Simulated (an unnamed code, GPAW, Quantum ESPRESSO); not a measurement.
# Simulated XPS, UPS and emission spectra of TiS2, part 7 of 8

Wanted: projected DOS of TiS2, weighted into photoemission and X-ray emission spectra, at several levels of theory.

unnamed code, Quantum ESPRESSO 7.5 and GPAW 26.7.0; DFT, PBEsol, plane-wave PAW, default files, scalar-relativistic (the session's first sound run).

So far. Step 5 (Quantum ESPRESSO: self-consistent run): The run ends at a pressure of -3.04 GPa, with forces up to 0.27 eV/Å. Step 8 (Quantum ESPRESSO: bands): Of the bands kept, 6 cross the Fermi level on this path.

## 9. GPAW, plane waves

This step: DFT, PBEsol, PAW datasets of GPAW, plane waves, scalar-relativistic (GPAW 26.7.0).

GPAW, with its own PAW datasets and plane waves, is a further check on the main run's cell.

run.py reads:

```python
import json
import numpy as np
from ase import Atoms
from ase.parallel import paropen
from gpaw import GPAW, PW, FermiDirac, Mixer, MixerDif, setup_paths

setup_paths.insert(0, '.')
atoms = Atoms(['Ti', 'Ti', 'Ti', 'S', 'S', 'S', 'S', 'S', 'S'],
              cell=[[3.42053, 0.0, 0.0], [-1.710265, 2.962266, 0.0], [0.0, 0.0, 20.182872]],
              scaled_positions=[[0.0, 0.0, 0.145561], [0.0, 0.0, 0.854439], [0.0, 0.0, 0.5], [0.666667, 0.333333, 0.429805], [0.666667, 0.333333, 0.075568], [0.666667, 0.333333, 0.784249], [0.333333, 0.666667, 0.215751], [0.333333, 0.666667, 0.924432], [0.333333, 0.666667, 0.570195]],
              pbc=(True, True, True))
params = dict(mode=PW(420),
              xc='PBEsol',
              kpts={'size': (12, 12, 2), 'gamma': True},
              occupations=FermiDirac(0.05),
              nbands=-22,
              maxiter=200,
              txt='gs.txt')
atoms.calc = calc = GPAW(**params)
atoms.get_potential_energy()
ef = calc.get_fermi_level()
nk, ns = len(calc.get_ibz_k_points()), calc.get_number_of_spins()
out = dict(free=atoms.get_potential_energy(force_consistent=True), ef=ef, nel=calc.get_number_of_electrons(), cell=atoms.cell[:], frac=atoms.get_scaled_positions(wrap=False),
           eig=[[calc.get_eigenvalues(k, s) for k in range(nk)] for s in range(ns)], forces=atoms.get_forces(apply_constraint=False))
dense = calc.fixed_density(kpts={'size': (18, 18, 4), 'gamma': True}, txt='dos.txt')
out['eig_dense'] = [[dense.get_eigenvalues(k, s) for k in range(len(dense.get_ibz_k_points()))] for s in range(ns)]
dos = dense.dos(shift_fermi_level=False)
e = ef + np.arange(-28, 12, 0.05)
out['e'], out['dos'] = e - ef, dos.raw_dos(e, width=0.1)
kpts = [[0.0, 0.0, 0.0], [0.05, 0.0, 0.0], [0.1, 0.0, 0.0], [0.15, 0.0, 0.0], ..., [0.333333, 0.333333, 0.0]]  # list cut here
bands = calc.fixed_density(kpts=kpts, symmetry='off', txt='bands.txt', convergence={'bands': -5})
out['band_e'] = [[bands.get_eigenvalues(k, s) for k in range(len(kpts))] for s in range(ns)]
with paropen('out.json', 'w') as f:
    json.dump(out, f, default=lambda a: a.tolist())
```

Command:

```
$ gpaw-setup -f PBEsol Ti > setup.log
$ gpaw-setup -f PBEsol S > setup.log
$ OMP_NUM_THREADS=1 mpirun -n 4 gpaw python run.py > run.log
```

Numbers of over 12 decimals in the logs are rounded to 6 here.

Log:

```text
__  _  _
 | _ |_)|_||  |
 |__||  | ||/\| - 26.7.0

units:  Angstrom and eV
cores:  4
OpenMP: True

Versions:

Paths:

Git-hashes:

OMP_NUM_THREADS: 1

Environment variables:
  GPAW_CPUPY:          False
  GPAW_DEBUG:          False
  GPAW_MPI_BACKEND:    cgpaw
  GPAW_MPI_OPTIONS:    None
  GPAW_NO_C_EXTENSION: False
  GPAW_NO_GPU_MPI:     False
  GPAW_TRACE:          False
  GPAW_USE_GPUS:       False

Input parameters:
  mode=PW(ecut=420.0),
  kpts=MonkhorstPack(size=(12, 12, 2), gamma=True),
  maxiter=200,
  nbands=-22,
  occupations=Occupations(name='fermi-dirac', width=0.05, fixmagmom=False),
  xc=XC(name='PBEsol')

Diagonalizing LCAO Hamiltonian
Converting LCAO to pw mode

         S

       Ti
            S

         S

       Ti
            S

         S

       Ti

            S

Atoms  # Å, Bohr magnetons
|   | symbol |         x |        y |         z |    initial magnetic moments |
|---|--------|-----------|----------|-----------|-----------------------------|
| 0 |     Ti |  0.000000 | 0.000000 |  2.937839 | ( 0.0000,  0.0000,  0.0000) |
| 1 |     Ti |  0.000000 | 0.000000 | 17.245033 | ( 0.0000,  0.0000,  0.0000) |
| 2 |     Ti |  0.000000 | 0.000000 | 10.091436 | ( 0.0000,  0.0000,  0.0000) |
| 3 |      S |  1.710267 | 0.987421 |  8.674699 | ( 0.0000,  0.0000,  0.0000) |
| 4 |      S |  1.710267 | 0.987421 |  1.525179 | ( 0.0000,  0.0000,  0.0000) |
| 5 |      S |  1.710267 | 0.987421 | 15.828397 | ( 0.0000,  0.0000,  0.0000) |
| 6 |      S | -0.000002 | 1.974845 |  4.354475 | ( 0.0000,  0.0000,  0.0000) |
| 7 |      S | -0.000002 | 1.974845 | 18.657693 | ( 0.0000,  0.0000,  0.0000) |
| 8 |      S | -0.000002 | 1.974845 | 11.508173 | ( 0.0000,  0.0000,  0.0000) |

Unit cell  # Å
| periodic |         x |        y |         z |   lengths |     angles |
|----------|-----------|----------|-----------|-----------|------------|
|      yes |  3.420530 | 0.000000 |  0.000000 |  3.420530 |  90.000000 |
|      yes | -1.710265 | 2.962266 |  0.000000 |  3.420530 |  90.000000 |
|      yes |  0.000000 | 0.000000 | 20.182872 | 20.182872 | 119.999999 |

Number of symmetries: 2
Symmetry operations  # r_c * U_cc + t_c -> r_c
|   | kind |            matrix            |
|---|------|------------------------------|
| 0 |  E   |  1, 0, 0,  0, 1, 0,  0, 0, 1 |
| 1 |  i   | -1, 0, 0,  0,-1, 0,  0, 0,-1 |

BZ-sampling:
  Number of BZ points: 288
  Number of IBZ points: 148

  Monkhorst-Pack size: [12, 12, 2]
  Monkhorst-Pack shift: [0.041667, 0.041667, 0.25]

K-points  # in reciprocal-cell coordinates
|     |                                coordinates |     weight |
|-----|--------------------------------------------|------------|
|   0 | ( -0.00000000,  -0.00000000,   0.00000000) | 0.00347222 |
|   1 | ( -0.00000000,  -0.00000000,   0.50000000) | 0.00347222 |
|   2 | ( -0.00000000,   0.08333333,   0.00000000) | 0.00694444 |
|   3 | ( -0.00000000,   0.08333333,   0.50000000) | 0.00694444 |
|   4 | ( -0.00000000,   0.16666667,   0.00000000) | 0.00694444 |
|   5 | ( -0.00000000,   0.16666667,   0.50000000) | 0.00694444 |
|   6 | ( -0.00000000,   0.25000000,   0.00000000) | 0.00694444 |
|   7 | ( -0.00000000,   0.25000000,   0.50000000) | 0.00694444 |
|   8 | ( -0.00000000,   0.33333333,   0.00000000) | 0.00694444 |
|   9 | ( -0.00000000,   0.33333333,   0.50000000) | 0.00694444 |
| ... |                                            |            |
| 147 | (  0.50000000,   0.50000000,   0.50000000) | 0.00347222 |

Plane wave coefficients: 4020
Cutoff: 420.0 eV

Spin-components: 1 (collinear spins)
Bands:           58
Projectors:      48
Spin-degeneracy: 2
Datatype:        complex128

  Storage: CPU
  Wave functions: 546_491_776 bytes (136_622_944 per core)
  Projectors: 273_245_888 bytes (68_311_472 per core)

Parallelization:
  kpt:    4
  domain: 1
  band:   1

Density:
  Valence electrons: 72.0
  Components: 1
  Grid points: [18 18 96]
  Charge: 0.0  # |e|

Potential:
  Grid points: [18 18 96]

species:
  Ti:
    name:    Titanium
    Z:       22.0
    valence: 12
    core:    10
    charge:  0.0  # [|e|]
    compensation charges:
      type: gauss
      rc: 0.38  # [Å]
      lmax: 2
    cutoffs:
      filter: 2.23  # [Å]
      core: 1.02  # [Å]
    projectors
    | kind |    occ | energy [eV] | rcut [Å] |
    |------|--------|-------------|----------|
    |   3s |  2.000 |     -62.441 |    1.270 |
    |   4s |  2.000 |      -4.477 |    1.270 |
    |   3p |  6.000 |     -38.776 |    1.058 |
    |   4p |  0.000 |      -1.449 |    1.058 |
    |   3d |  2.000 |      -4.275 |    1.058 |
    |    d |        |      22.937 |    1.058 |

    Using partial waves for Ti as LCAO basis

  S:
    name:    Sulfur
    Z:       16.0
    valence: 6
    core:    10
    charge:  0.0  # [|e|]
    compensation charges:
      type: gauss
      rc: 0.24  # [Å]
      lmax: 2
    cutoffs:
      filter: 1.77  # [Å]
      core: 1.66  # [Å]
    projectors
    | kind |    occ | energy [eV] | rcut [Å] |
    |------|--------|-------------|----------|
    |   3s |  2.000 |     -17.192 |    0.974 |
    |   3p |  4.000 |      -6.978 |    0.979 |
    |    s |        |      10.020 |    0.974 |
    |    p |        |      20.234 |    0.979 |
    |    d |        |       0.000 |    0.900 |

    Using partial waves for S as LCAO basis

Reference energy: -134634.438922  # eV

eigensolver:
  PPCG
  Converge bands: occupied
  niter=2

density mixing:
  MSR1-Mixer
  Pratt-step length: 0.05
  Maximum mixing coefficient: 0.75
  Old densities: 10
  SVD Regularization: 0.005
  Good broyden scale: 1.0
  Trust region scale: 1.0
  Backstep threshold: 4.0
  History deletion threshold: 6.0
  Fourier metric: weight=20.0, sigma=0.015

occupation numbers:
  Fermi-Dirac:
    width: 0.0500  # eV

poisson solver:
  ecut: 3360.0  # eV

xc functional:
  name: PBEsol with 2 nearest neighbor stencil

convergence criteria:
- Maximum [total energy] change in last 3 cyles: 0.0005 eV / valence electron
- Maximum integral of absolute [dens]ity change: 0.0001 electrons / valence electron
- Maximum integral of absolute [eigenst]ate change: 4e-08 eV^2 / valence electron
maximum number of iterations: 200

SCF iterations
|iter     |      energy | eigst |  dens |
|---------|-------------|-------|-------|
|iter:   1|  -61.706713 | +0.13 |       |
|iter:   2|  -61.095243 | -1.18 | -1.03 |
|iter:   3|  -59.641852 | -1.17 | -1.12 |
|iter:   4|  -59.431557 | -1.37 | -1.38 |
|iter:   5|  -59.746380 | -1.96 | -1.69 |
|iter:   6|  -59.708000 | -1.99 | -1.65 |
|iter:   7|  -59.469067 | -2.48 | -1.74 |
|iter:   8|  -59.416945 | -2.54 | -1.92 |
|iter:   9|  -59.416393 | -3.65 | -2.67 |
|iter:  10|  -59.415685c| -4.69 | -2.93 |
|iter:  11|  -59.415672c| -5.38 | -3.33 |
|iter:  12|  -59.415660c| -6.50 | -3.87 |
|iter:  13|  -59.415664c| -7.75c| -4.53c|

Converged in 13 steps
Energy contributions relative to reference atoms: (reference = -134634.438922)

Energy contributions:
  Kinetic:          47.883691
  Coulomb:         -57.570480
  Zero:              0.523816
  External:          0.000000
  Xc:              -50.247579
  Entropy:          -0.010224
  Spinorbit:         0.000000
  ----------------------------
  Free energy:     -59.420776
  Extrapolated:    -59.415664

dipole moment: (-16.464795, -28.517863, 0.000012)  # |e|*Ang

Fermi level: 3.925
Eigenvalues  # (at kpt = [-0.000, -0.000, 0.000])
| band index |      eig [eV] | occ [0-2] |
|------------|---------------|-----------|
|          0 |       -53.512 |     2.000 |
|        ... |               |           |
|         24 |         1.179 |     2.000 |
|         25 |         1.181 |     2.000 |
|         26 |         1.181 |     2.000 |
|         27 |         2.132 |     2.000 |
|         28 |         2.504 |     2.000 |
|         29 |         3.188 |     2.000 |
|         30 |         3.924 |     1.002 |
|         31 |         3.924 |     1.002 |
|         32 |         3.960 |     0.660 |
|         33 |         3.960 |     0.660 |
|         34 |         3.982 |     0.480 |
|         35 |         3.982 |     0.480 |
|         36 |         4.367 |     0.000 |
|         37 |         4.367 |     0.000 |
|         38 |         4.377 |     0.000 |
|         39 |         4.377 |     0.000 |
|        ... |               |           |
|         57 |        12.244 |     0.000 |

No gap
No difference between direct/indirect transitions

Forces  # eV/Ang
|        x |        y |        z |
|----------|----------|----------|
|  0.00000 | -0.00000 |  0.01029 |  # Ti   0
| -0.00000 |  0.00000 | -0.01029 |  # Ti   1
|  0.00000 |  0.00000 |  0.00000 |  # Ti   2
| -0.00001 | -0.00002 |  0.21546 |  # S    3
| -0.00001 | -0.00002 |  0.14706 |  # S    4
| -0.00001 | -0.00002 |  0.19031 |  # S    5
|  0.00001 |  0.00002 | -0.19031 |  # S    6
|  0.00001 |  0.00002 | -0.14706 |  # S    7
|  0.00001 |  0.00002 | -0.21546 |  # S    8

  Init:     7.736  # ╸
  Forces:   1.159  #

Max RSS: 1443.613  # MiB
```

Hardware: 4 MPI ranks of Intel Xeon Platinum 8488C (Sapphire Rapids), shared host.

Numbers from this step:

| Item | Value |
| --- | --- |
| free energy | -59.4208 eV |
| Fermi energy | 3.925 eV |
| DOS at the Fermi level | 0.773 states/eV/cell |

The electronic bands at the labelled points (eV, zero at the Fermi level; # counts the bands kept):

```csv
point,#21,#22,#23,#24,#25,#26,#27,#28
Γ,0.04,0.04,0.06,0.06,0.44,0.44,0.45,0.45
M,-1.62,-1.45,-1.39,-1.34,0.03,0.07,0.16,1.48
K,-2.35,-2.35,-2.27,-2.27,1.10,1.10,1.11,1.55
Γ,0.04,0.04,0.06,0.06,0.44,0.44,0.45,0.45
A,0.04,0.04,0.06,0.06,0.44,0.44,0.45,0.45
L,-1.61,-1.45,-1.39,-1.34,0.02,0.09,0.16,1.48
H,-2.36,-2.36,-2.27,-2.27,1.10,1.10,1.11,1.55
A,0.04,0.04,0.06,0.06,0.44,0.44,0.45,0.45
jump to L,-1.61,-1.45,-1.39,-1.34,0.02,0.09,0.16,1.48
M,-1.62,-1.45,-1.39,-1.34,0.03,0.07,0.16,1.48
jump to H,-2.36,-2.36,-2.27,-2.27,1.10,1.10,1.11,1.55
K,-2.35,-2.35,-2.27,-2.27,1.10,1.10,1.11,1.55
```

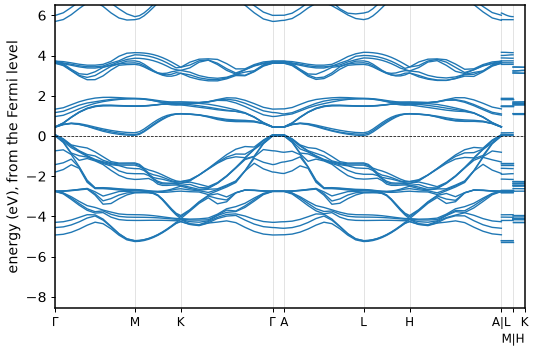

Electronic bands along the path.

The DOS has structure finer than the step of the table below, so its rows give means over 1 eV, whole bins alone (the curve runs from -14.8 to 5.75 eV). Peaks (eV: height): -11.8: 22.0, -4.0: 13.4, -2.8: 23.8, -1.6: 10.1, 0.7: 9.89, 1.6: 20.9, 3.5: 11.5.

DOS against E, zero at the Fermi level; means over each step:

```csv
E (eV),DOS (states/eV/cell)
-14,0.0833
-13,2.21
-12,9.71
-11,5.5e-4
-10,0
-9,0
-8,0
-7,0
-6,7.5e-5
-5,2.76
-4,8.76
-3,11.3
-2,7.60
-1,5.14
0,2.38
1,8.34
2,7.69
3,7.24
4,4.76
5,7.5e-5
```

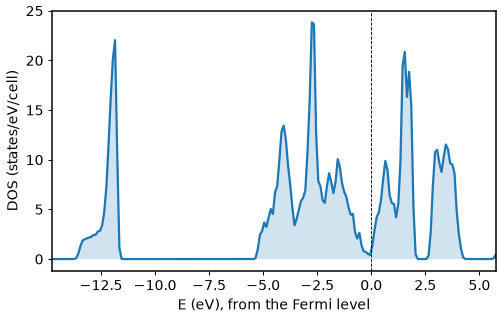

DOS against E.

[end of part 7 of 8]

[Logs are printed without paths, hosts, clocks, repeated set-up lines and the standing remarks that a program may print on its own settings, such as how far it seeks lower states.]

[Hosts, paths, dates, database ids (printed as entryN), source tags and the programs' standing remarks are cut or masked in the printed files.]

[Maps of the electrostatic potential energy from the unnamed code leave out the sawtooth potential of an applied field or a dipole correction, so their vacuum need not be flat; work functions include it.]

[Peak lists hold at most the 14 tallest peaks of each spectrum; further lines can be left out.]
